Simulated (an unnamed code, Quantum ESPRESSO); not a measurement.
# CaPd (Pm-3m): what goes wrong in a phonon run

Aim: a sound run on CaPd (Pm-3m), then inputs with one fault each.

Method: DFT PBEsol, scalar-relativistic, plane waves, GBRV ultrasoft pseudopotentials, in Quantum ESPRESSO 7.5.

### Step 1. The structure

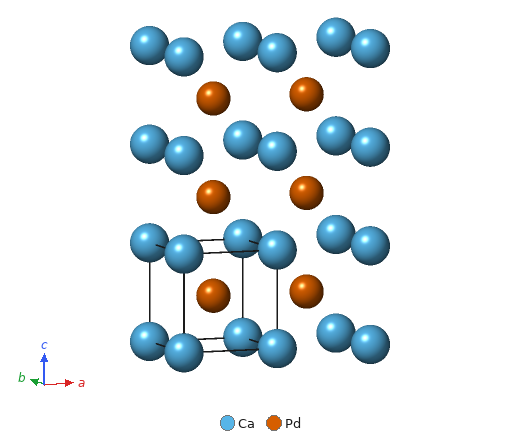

The cell as given, slightly off an axis (calcium blue, palladium orange). 2×1×3 cells are drawn. Some periodic images of atoms are drawn too.

### Step 2. Ground state

The response is built on this ground state, so it is converged far tighter than an energy would need. Occupations are smeared.

scf.in

```
 &control
    calculation='scf',
    prefix='x',
    outdir='./tmp',
    pseudo_dir='./pseudo',
    tprnfor=.true.,
    tstress=.true.,
 /
 &system
    ibrav=1,
    celldm(1)=6.55398144,
    nat=2,
    ntyp=2,
    ecutwfc=40.0,
    ecutrho=240.0,
    occupations='smearing',
    smearing='mv',
    degauss=0.02,
 /
 &electrons
    conv_thr=1.0d-12,
    mixing_beta=0.7,
    electron_maxstep=100,
 /
ATOMIC_SPECIES
 Ca     40.0780  Ca.upf
 Pd    106.4200  Pd.upf
ATOMIC_POSITIONS crystal
 Ca     0.000000000   0.000000000   0.000000000
 Pd     0.500000000   0.500000000   0.500000000
K_POINTS automatic
 10 10 10 0 0 0
```

The run is started by

```sh
$ OMP_NUM_THREADS=1 mpirun -n 4 pw.x -nk 4 -in scf.in > scf.out
```

What it wrote:

```text
[banners, grids, parts of the stress and lines that vanish by symmetry left out]
Program PWSCF v.7.5
     bravais-lattice index     =            1
     lattice parameter (alat)  =       6.5540  a.u.
[...]
kinetic-energy cutoff     =      40.0000  Ry
     charge density cutoff     =     240.0000  Ry
     scf convergence threshold =      1.0E-12
[...]
Exchange-correlation= SLA  PW   PSX  PSC
                           (   1   4  10   8   0   0   0)
[...]
48 Sym. Ops., with inversion, found
[...]
number of k points=    56  Marzari-Vanderbilt smearing, width (Ry)=  0.0200
[...]
End of self-consistent calculation
[...]
the Fermi energy is    11.7323 ev
!    total energy              =    -273.57524444 Ry
[...]
convergence has been achieved in  19 iterations
[...]
atom    1 type  1   force =     0.00000000    0.00000000    0.00000000
     atom    2 type  2   force =     0.00000000    0.00000000    0.00000000
     Total force =     0.000000     Total SCF correction =     0.000000
[...]
total   stress  (Ry/bohr**3)                   (kbar)     P=        0.22
[...]
XML data file, charge density, pseudopotentials, collected wavefunctions

   JOB DONE.
```

Elapsed: 5.2 s, on 4 MPI ranks of AMD EPYC 9R45, shared host.

Numbers from this step:

```
volume per atom   : 20.86 Å³
pressure          : 0.02200 GPa
gap on the k-mesh : 0 eV
```

The cell stands at 0.022 GPa, close enough for phonons.

### Step 3. Linear response at Γ

At q = 0 one unit cell holds all displacements; symmetry groups them into irreducible representations that are solved one by one. With smeared occupations no response to a homogeneous field can be asked.

ph.in

```
phonons
 &inputph
    prefix='x',
    outdir='./tmp',
    fildyn='g.dyn',
    tr2_ph=1.0d-18,
    alpha_mix(1)=0.4,
    nmix_ph=8,
 /
0.000000000 0.000000000 0.000000000
```

The run is started by

```sh
$ OMP_NUM_THREADS=1 mpirun -n 4 ph.x -nk 4 -in ph.in > ph.out
```

What it wrote:

```text
[banners, grids, parts of the stress and lines that vanish by symmetry left out]
[banner, memory and clock lines left out]
Program PHONON v.7.5

     ./tmp/x.save/

     IMPORTANT: XC functional enforced from input :
     Exchange-correlation= PBESOL
                           (   1   4  10   8   0   0   0)
     Any further DFT definition will be discarded
     Please, verify this is what you really want

     G-vector sticks info

     negative rho (up, down):  7.982E-02 0.000E+00
     Reading collected, re-writing distributed wavefunctions in ./tmp/

     Number and degeneracy of irreps per q-point
       N         xq(1)         xq(2)         xq(3)   N irreps
       1   0.000000000   0.000000000   0.000000000       2
        3   3

     Calculation of q =    0.0000000   0.0000000   0.0000000

     phonons

     bravais-lattice index     =            1
     lattice parameter (alat)  =       6.5540  a.u.
     unit-cell volume          =     281.5241 (a.u.)^3
     number of atoms/cell      =            2
     number of atomic types    =            2
     kinetic-energy cut-off    =      40.0000  Ry
     charge density cut-off    =     240.0000  Ry
     convergence threshold     =      1.0E-18
     beta                      =       0.4000
     number of iterations used =            8
     Exchange-correlation= PBESOL
                           (   1   4  10   8   0   0   0)

     celldm(1)=    6.55398  celldm(2)=    0.00000  celldm(3)=    0.00000
     celldm(4)=    0.00000  celldm(5)=    0.00000  celldm(6)=    0.00000

     crystal axes: (cart. coord. in units of alat)
               a(1) = (  1.0000  0.0000  0.0000 )
               a(2) = (  0.0000  1.0000  0.0000 )
               a(3) = (  0.0000  0.0000  1.0000 )

     reciprocal axes: (cart. coord. in units 2 pi/alat)
               b(1) = (  1.0000  0.0000  0.0000 )
               b(2) = (  0.0000  1.0000  0.0000 )
               b(3) = (  0.0000  0.0000  1.0000 )

     Atoms inside the unit cell:

     Cartesian axes

     site n.  atom      mass           positions (alat units)
        1  Ca     40.0780   tau(    1) = (    0.00000    0.00000    0.00000  )
        2  Pd    106.4200   tau(    2) = (    0.50000    0.50000    0.50000  )

     Computing dynamical matrix for
                    q = (   0.0000000   0.0000000   0.0000000 )

     49 Sym.Ops. (with q -> -q+G )

     G cutoff =  261.1331  (  17773 G-vectors)     FFT grid: ( 36, 36, 36)
     G cutoff =  174.0887  (   9771 G-vectors)  smooth grid: ( 27, 27, 27)

     number of k points=    56  Marzari-Vanderbilt smearing, width (Ry)=  0.0200
                       cart. coord. in units 2pi/alat
        k(    1) = (   0.0000000   0.0000000   0.0000000), wk =   0.0020000
        k(    2) = (   0.0000000   0.0000000   0.1000000), wk =   0.0120000
        k(    3) = (   0.0000000   0.0000000   0.2000000), wk =   0.0120000
        [... further k-points left out ...]

     PseudoPot. # 1 for Ca read from file:
     ./pseudo/Ca.upf
     Pseudo is Ultrasoft + core correction, Zval = 10.0
     Using radial grid of  845 points,  6 beta functions with:
                l(1) =   0
                l(2) =   0
                l(3) =   1
                l(4) =   1
                l(5) =   2
                l(6) =   2
     Q(r) pseudized with  8 coefficients,  rinner =    1.500   1.500   1.500
                                                       1.500   1.500

     PseudoPot. # 2 for Pd read from file:
     ./pseudo/Pd.upf
     Pseudo is Ultrasoft + core correction, Zval = 16.0
     Using radial grid of  887 points,  6 beta functions with:
                l(1) =   0
                l(2) =   0
                l(3) =   1
                l(4) =   1
                l(5) =   2
                l(6) =   2
     Q(r) pseudized with  8 coefficients,  rinner =    1.130   1.130   1.130
                                                       1.130   1.130

     Mode symmetry, O_h (m-3m)  point group:

     Atomic displacements:
     There are    2 irreducible representations

     Representation     1      3 modes -  To be done

     Representation     2      3 modes -  To be done

     Alpha used in Ewald sum =   2.3000

     negative rho (up, down):  7.982E-02 0.000E+00

     Representation #   1 modes #   1   2   3

     Self-consistent Calculation
      thresh= 1.000E-02 alpha_mix =  0.400 |ddv_scf|^2 =  8.245E-06
      thresh= 2.871E-04 alpha_mix =  0.400 |ddv_scf|^2 =  2.033E-07
      thresh= 4.509E-05 alpha_mix =  0.400 |ddv_scf|^2 =  1.381E-08
      thresh= 1.175E-05 alpha_mix =  0.400 |ddv_scf|^2 =  5.550E-10
      thresh= 2.356E-06 alpha_mix =  0.400 |ddv_scf|^2 =  9.253E-12
      thresh= 3.042E-07 alpha_mix =  0.400 |ddv_scf|^2 =  3.686E-13
      thresh= 6.071E-08 alpha_mix =  0.400 |ddv_scf|^2 =  2.682E-14
      thresh= 1.638E-08 alpha_mix =  0.400 |ddv_scf|^2 =  1.493E-16
      thresh= 1.222E-09 alpha_mix =  0.400 |ddv_scf|^2 =  1.709E-17
      thresh= 4.133E-10 alpha_mix =  0.400 |ddv_scf|^2 =  6.543E-20

     End of self-consistent calculation

     Convergence has been achieved

     Representation #   2 modes #   4   5   6

     Self-consistent Calculation
      thresh= 1.000E-02 alpha_mix =  0.400 |ddv_scf|^2 =  2.149E-06
      thresh= 1.466E-04 alpha_mix =  0.400 |ddv_scf|^2 =  6.097E-08
      thresh= 2.469E-05 alpha_mix =  0.400 |ddv_scf|^2 =  3.508E-09
      thresh= 5.923E-06 alpha_mix =  0.400 |ddv_scf|^2 =  1.809E-10
      thresh= 1.345E-06 alpha_mix =  0.400 |ddv_scf|^2 =  1.748E-12
      thresh= 1.322E-07 alpha_mix =  0.400 |ddv_scf|^2 =  2.027E-13
      thresh= 4.502E-08 alpha_mix =  0.400 |ddv_scf|^2 =  3.096E-15
      thresh= 5.564E-09 alpha_mix =  0.400 |ddv_scf|^2 =  4.105E-17
      thresh= 6.407E-10 alpha_mix =  0.400 |ddv_scf|^2 =  5.022E-18
      thresh= 2.241E-10 alpha_mix =  0.400 |ddv_scf|^2 =  7.037E-20

     End of self-consistent calculation

     Convergence has been achieved

     Number of q in the star =    1
     List of q in the star:
          1   0.000000000   0.000000000   0.000000000

     Diagonalizing the dynamical matrix

     q = (    0.000000000   0.000000000   0.000000000 )

 **************************************************************************
     freq (    1) =      -0.231754 [THz] =      -7.730489 [cm-1]
     freq (    2) =      -0.231754 [THz] =      -7.730489 [cm-1]
     freq (    3) =      -0.231754 [THz] =      -7.730489 [cm-1]
     freq (    4) =       4.825785 [THz] =     160.970860 [cm-1]
     freq (    5) =       4.825785 [THz] =     160.970860 [cm-1]
     freq (    6) =       4.825785 [THz] =     160.970860 [cm-1]
 **************************************************************************

     Mode symmetry, O_h (m-3m)  point group:

     freq (   1-   3) =         -7.7  [cm-1]   --> T_1u G_15  G_4- I
     freq (   4-   6) =        161.0  [cm-1]   --> T_1u G_15  G_4- I
```

The job ended after 41 s (4 MPI ranks).

This step gave:

| Property | Result |
| --- | --- |
| largest acoustic frequency at the zone centre before the sum rule | -7.73 cm⁻¹ |
| highest optical zone-centre mode (no LO-TO term) | 161.0 cm⁻¹ |
| lowest optical zone-centre mode | 161.0 cm⁻¹ |

The acoustic modes at Γ come out as far as 7.7 cm⁻¹ from zero, where they should vanish, a small numerical error.

### Step 4. Zone-centre response: a misspelt key

A fault is put into the input on purpose.

It starts from a fresh copy of the ground state of step 2.

ph.in

```
phonons
 &inputph
    prefix='x',
    outdir='./tmp',
    fildyn='b.dyn',
    tr2_ph=1.0d-18,
    alpha_mix(1)=0.4,
    nmix_ph=8,
    tr2ph=1.0d-14,
 /
0.000000000 0.000000000 0.000000000
```

What it wrote:

```text
[banner, memory and clock lines left out]
Program PHONON v.7.5

 %%%%%%%%%%%%%%%%%%%%%%%%%%%%%%%%%%%%%%%%%%%%%%%%%%%%%%%%%%%%%%%%%%%%%%%%%%%%%%
     Error in routine  read_namelists (1):
      bad line in namelist &inputph: "    tr2ph=1.0d-14," (error could be in the previous line)
 %%%%%%%%%%%%%%%%%%%%%%%%%%%%%%%%%%%%%%%%%%%%%%%%%%%%%%%%%%%%%%%%%%%%%%%%%%%%%%

     stopping ...
[abort message of the MPI launcher left out]
[abort message of the MPI launcher left out]
```

The job ended after 0.63 s (4 MPI ranks).

The program refused the input: “Error in routine read_namelists (1): bad line in namelist &inputph: " tr2ph=1.0d-14," (error could be in the previous line)”.

The fault: a misspelt key.

The parser knows a fixed set of names; the spelling has to be mended.

### Step 5. Ground state: a cutoff far too low

Edit scf.in of step 2 so:

```diff
@@ -13,4 +13,4 @@
     ntyp=2,
-    ecutwfc=40.0,
-    ecutrho=240.0,
+    ecutwfc=6.0,
+    ecutrho=36.0,
     occupations='smearing',
@@ -20,5 +20,5 @@
  &electrons
-    conv_thr=1.0d-12,
+    conv_thr=1.0d-10,
     mixing_beta=0.7,
-    electron_maxstep=100,
+    electron_maxstep=60,
  /
```

The run is started by

```sh
$ OMP_NUM_THREADS=1 mpirun -n 4 pw.x -nk 4 -in scf.in > scf.out
```

What it wrote:

```text
[banners, grids, parts of the stress and lines that vanish by symmetry left out]
[banner, memory and clock lines left out]
Program PWSCF v.7.5

[...]
kinetic-energy cutoff     =       6.0000  Ry
     charge density cutoff     =      36.0000  Ry
     scf convergence threshold =      1.0E-10
[...]
Exchange-correlation= SLA  PW   PSX  PSC
                           (   1   4  10   8   0   0   0)
[...]
48 Sym. Ops., with inversion, found
[...]
number of k points=    56  Marzari-Vanderbilt smearing, width (Ry)=  0.0200
[...]
End of self-consistent calculation
[...]
the Fermi energy is    19.3314 ev
!    total energy              =    -227.91481887 Ry
[...]
convergence has been achieved in  11 iterations
[...]
atom    1 type  1   force =     0.00000000    0.00000000    0.00000000
     atom    2 type  2   force =     0.00000000    0.00000000    0.00000000
     Total force =     0.000000     Total SCF correction =     0.000000
[...]
total   stress  (Ry/bohr**3)                   (kbar)     P=   -19949.39
[...]
XML data file, charge density, pseudopotentials, collected wavefunctions
```

The job ended after 1.2 s (4 MPI ranks; 3.8 s of CPU time).

The program raised no error, yet the settings are not those of a careful run.

The fault: a cutoff far too low; the pressure is -1995 GPa against 0.02200 GPa in the sound run.

The basis can't describe the potentials; the cutoff belongs at or above the value recommended for the files.

### Step 6. Zone-centre response: a cutoff far too low

The response is run on the faulty ground state of the step before.

It starts from a fresh copy of the ground state of step 5.

Edit ph.in of step 4 so:

```diff
@@ -8,3 +8,3 @@
     nmix_ph=8,
-    tr2ph=1.0d-14,
+    niter_ph=50,
  /
```

The run is started by

```sh
$ OMP_NUM_THREADS=1 mpirun -n 4 ph.x -nk 4 -in ph.in > ph.out
```

What it wrote:

```text
[banners, grids, parts of the stress and lines that vanish by symmetry left out]
[banner, memory and clock lines left out]
Program PHONON v.7.5

[...]
Exchange-correlation= PBESOL
                           (   1   4  10   8   0   0   0)
[...]
kinetic-energy cut-off    =       6.0000  Ry
     charge density cut-off    =      36.0000  Ry
     convergence threshold     =      1.0E-18
[...]
Exchange-correlation= PBESOL
                           (   1   4  10   8   0   0   0)
[...]
q = (   0.0000000   0.0000000   0.0000000 )
     49 Sym.Ops. (with q -> -q+G )
     G cutoff =   39.1700  (   1021 G-vectors)     FFT grid: ( 15, 15, 15)
     G cutoff =   26.1133  (    587 G-vectors)  smooth grid: ( 12, 12, 12)
     number of k points=    56  Marzari-Vanderbilt smearing, width (Ry)=  0.0200
[...]
Mode symmetry, O_h (m-3m)  point group:
[...]
Representation #   1 modes #   1   2   3
[...]
End of self-consistent calculation
     Convergence has been achieved
     Representation #   2 modes #   4   5   6
[...]
End of self-consistent calculation
     Convergence has been achieved
[...]
q = (    0.000000000   0.000000000   0.000000000 )
[...]
freq (    1) =      -4.616934 [THz] =    -154.004336 [cm-1]
     freq (    2) =      -4.616934 [THz] =    -154.004336 [cm-1]
     freq (    3) =      -4.616934 [THz] =    -154.004336 [cm-1]
     freq (    4) =      -2.389961 [THz] =     -79.720522 [cm-1]
     freq (    5) =      -2.389961 [THz] =     -79.720522 [cm-1]
     freq (    6) =      -2.389961 [THz] =     -79.720522 [cm-1]
[...]
Mode symmetry, O_h (m-3m)  point group:
     freq (   1-   3) =       -154.0  [cm-1]   --> T_1u G_15  G_4- I
     freq (   4-   6) =        -79.7  [cm-1]   --> T_1u G_15  G_4- I
```

It took 2.9 s on 4 MPI ranks; 11 s of CPU time.

The run ended normally, but on settings that are not sound.

The fault: a cutoff far too low; the modes run from -154 to -80 cm⁻¹, where the sound run has -8 to 161 cm⁻¹.

The basis can't describe the potentials; the cutoff belongs at or above the value recommended for the files.

### Step 7. Outcome

```
A misspelt key (ph.x)       : refused: Error in routine read_namelists (1): bad line in namelist &inputph: " tr2ph=1.0d-14," (error could be in the previous line)
A cutoff far too low (pw.x) : ran to the end; the pressure is -1995 GPa against 0.02200 GPa in the sound run
A cutoff far too low (ph.x) : ran to the end; the modes run from -154 to -80 cm⁻¹, where the sound run has -8 to 161 cm⁻¹
```

An error message ends the chain for a misspelt key. It runs on without an error for a cutoff far too low; there the results, not the exit status, have to be read.

[Host names and launcher messages were left out of these logs when they were recorded.]

[Logs are printed without paths, hosts, clocks, repeated set-up lines and the standing remarks that a program may print on its own settings, such as how far it seeks lower states.]

[Hosts, paths, dates, database ids (printed as entryN), source tags and the programs' standing remarks are cut or masked in the printed files.]
